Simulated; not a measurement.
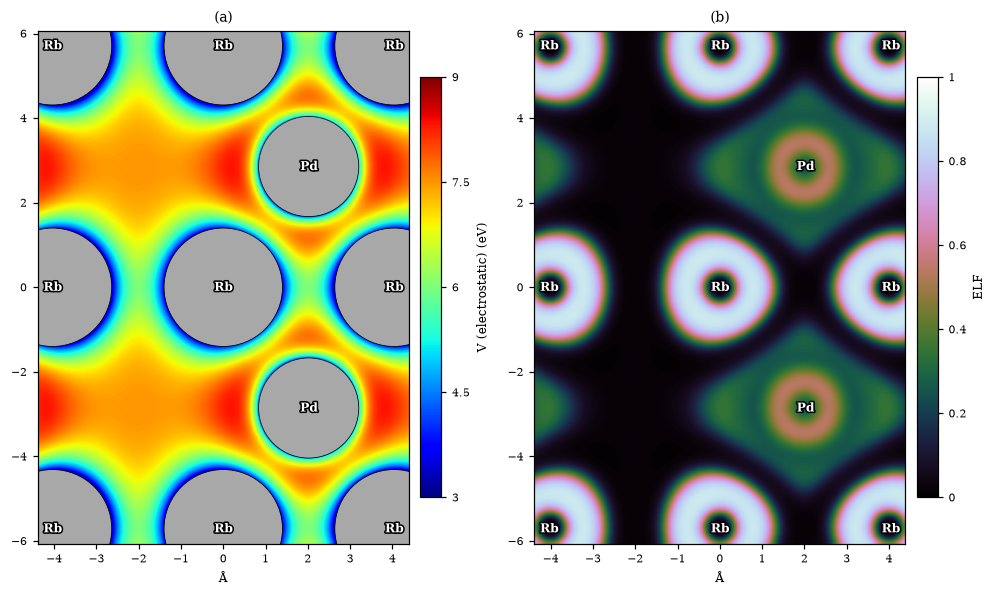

*Rb2Pd. (a) electrostatic potential energy of an electron; (b) ELF on the (011) plane of the conventional cell. Grey discs cover the atomic cores in the potential map.*

Space group Fm-3m; a structure from a database of computed crystals, not necessarily the ambient phase.

All numbers below come from an electronic-structure code, DFT PBEsol, scalar-relativistic, plane waves, PAW.

In a PAW calculation such maps are meaningful between the atoms, not at the nuclei.

### Describe what can be read from this map.

Atoms in the plane: Rb and Pd.
Rb–Pd (3.50 Å): the ELF is about 0.10 at the midpoint: no shared electron pair shows on this line.
The features right at Rb and Pd lie inside the PAW spheres, where the map follows smoothed inner orbitals and isn't to be read closely.
Outside the cores the potential energy rises away from the atoms and is highest about 1.8 Å from the nearest atoms; its zero is arbitrary.

### Does the calculation give a band gap?

It is gapped, with a Kohn–Sham gap of 0.87 eV on the k-point mesh (the band edges may lie off the mesh, which would make the gap smaller).

Time and hardware: the PBEsol single point behind this (3 atoms in its input) took 12 s (wall time) on one thread of Arm Neoverse N1, with a peak memory of 0.38 GiB. Launch command: `dft run input.yaml --threads 1 --pin off --max-ram 2048MiB --backend cpu --events-out ev --progress --plain --runs-dir out`. The host was shared, so the time is rough. The program was a development build.
